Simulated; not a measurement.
# How the atoms sit in VO₂

VO₂, tetragonal, space group P4₂/mnm (No. 136); a = 4.516 Å and c = 2.788 Å. The picture shows the structure after relaxing cell and atoms with PBEsol with D3(BJ) dispersion.

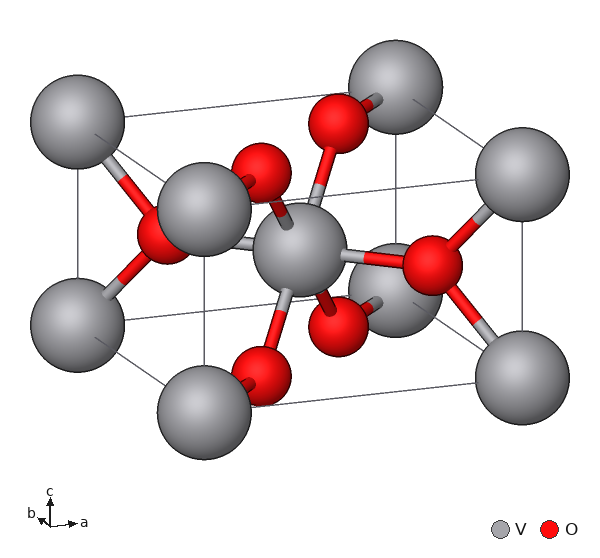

The picture shows more atoms than one cell owns: a corner is shared by eight cells, an edge by four and a face by two. That gives:

| element | place | drawn | share of each | atoms |
| --- | --- | --- | --- | --- |
| V | at a corner | 8 | 1/8 | 1 |
| V | inside | 1 | 1 | 1 |
| O | on a face | 4 | 1/2 | 2 |
| O | inside | 2 | 1 | 2 |

So the cell holds 2 V and 4 O, which is two formula units of VO₂.

Its volume is 56.85 Å³ and the atoms in it weigh 165.88 u, so the density is 165.88 × 1.6605 / 56.85 = 4.85 g/cm³.

Measured cost: 90 s on 4 threads of Arm Neoverse N1, shared host (cell relaxation, PBEsol+D3(BJ), spin-polarised, VO2, 6 atoms, k-mesh 8×8×10, cutoff 420 eV).
